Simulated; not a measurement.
## Electronic structure of HfO$_{2}$ in real space

Input file:

```
crystal:
  lattice:
    - [5.0803194, 0.0, 0.0]
    - [0.0, 5.16486745, 0.0]
    - [0.0, 0.0, 4.89088365]
  atoms:
    - { symbol: Hf, position: [0.22259082, 0.78179958, 0.27206794] }
    - { symbol: Hf, position: [0.72259082, 0.71820042, 0.72793206] }
    - { symbol: Hf, position: [0.77740918, 0.21820042, 0.27206794] }
    - { symbol: Hf, position: [0.27740918, 0.28179958, 0.72793206] }
    - { symbol: O, position: [0.18681532, 0.16364878, 0.10453462] }
    - { symbol: O, position: [0.68681532, 0.33635122, 0.89546538] }
    - { symbol: O, position: [0.81318468, 0.83635122, 0.10453462] }
    - { symbol: O, position: [0.31318468, 0.66364878, 0.89546538] }
    - { symbol: O, position: [0.0, 0.5, 0.48905445] }
    - { symbol: O, position: [0.5, 0.0, 0.51094555] }
    - { symbol: O, position: [0.0, 0.0, 0.57562499] }
    - { symbol: O, position: [0.5, 0.5, 0.42437501] }
hamiltonian:
  xc: pbesol
  pseudopotentials: { kind: paw }
kpoints:
  mp_grid: { grid: [5, 5, 6] }
scf:
  occupations: { method: fermi_dirac, width: 0.05 }
output:
  forces: true
  stress: true
  eigenvalues: true
  write_density: true
  write_potential: true
  elf: true
  volumetric_format: npy
relax:
  f_tol: 0.01
  max_steps: 40
  cell: { stress_tol: 0.05 }
```

Run with:

```sh
dft run input.yaml --threads 4 --pin off --max-ram 11264MiB --backend cpu --events-out ev --progress --plain --runs-dir out
```

Below, planes, directions and counts refer to the conventional cell (a = 5.13 Å, b = 5.14 Å, c = 4.89 Å, α = 90.00°, β = 90.00°, γ = 90.00°).

The fields are those of the run's last geometry, not of the input's.

Space group P2₁2₁2; a structure from a database of computed crystals, not necessarily the ambient phase.

These are results of Kohn-Sham DFT of a periodic cell, PBEsol, built-in PAW, not measurements.

In a PAW calculation such maps are meaningful between the atoms, not at the nuclei.

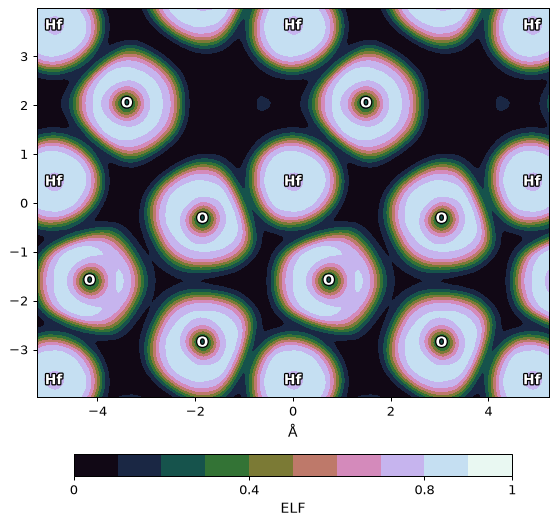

Figure 1. Electron localisation function on the (110) plane of the conventional cell.

> Read the bonding off the picture.

- The plane passes through Hf and O nuclei.
- Hf–O (2.00 Å): the ELF peaks at about 0.80 in the valence shell of O, 0.6 Å from its nucleus, and drops to about 0.20 between the two atoms; no shared electron pair shows on this line.
- Hf–Hf (3.20 Å): the ELF is about 0.10 at the midpoint (no shared electron pair shows on this line).
- Hf–O (2.16 Å): the ELF peaks at about 0.85 in the valence shell of O, 0.6 Å from its nucleus, and drops to about 0.15 between the two atoms (no localised pair shows between them).
- Hf–O (2.19 Å): the ELF peaks at about 0.85 in the valence shell of O, 0.6 Å from its nucleus, and drops to about 0.15 between the two atoms; no shared electron pair shows on this line.
- The features right at Hf lie inside the PAW spheres, where the map follows smoothed inner orbitals and isn't to be read closely.

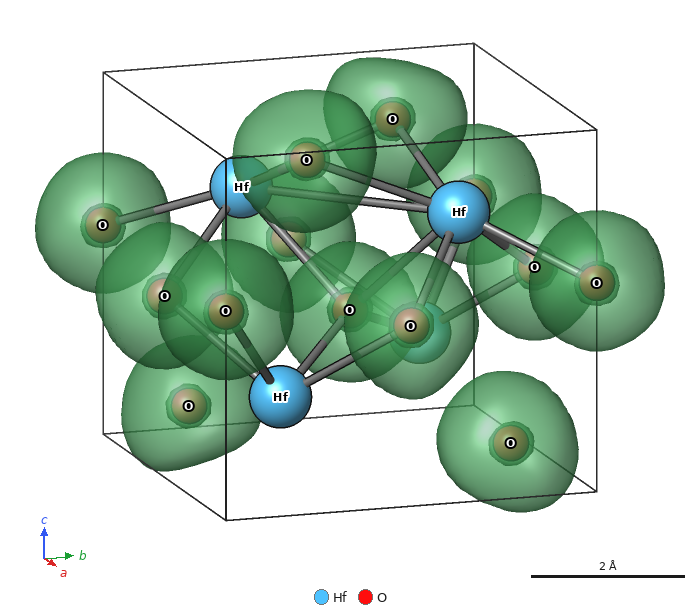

Figure 2. Isosurface of the ELF at 0.6 (green), seen slightly off an axis. Core shells and regions of very low density are left out. Sticks mark near contacts.

> Identify the bonds, lone pairs and shells in this picture.

At this value the surface marks out eight regions wrapped around O (the valence shell of each), counted in one cell of 12 atoms. Regions shared between cells count once.

> Does the calculation make it a metal, or give it a gap?

It is gapped, with a Kohn–Sham gap of 3.7 eV on the k-point mesh (the band edges may lie off the mesh, which would make the gap smaller).

The PBEsol cell relaxation behind this (12 atoms in its input) took 2.4 min on 4 threads of AMD EPYC 7R43 (Zen 3), with a peak memory of 0.8 GiB. The host was shared with other jobs. The program was a development build.
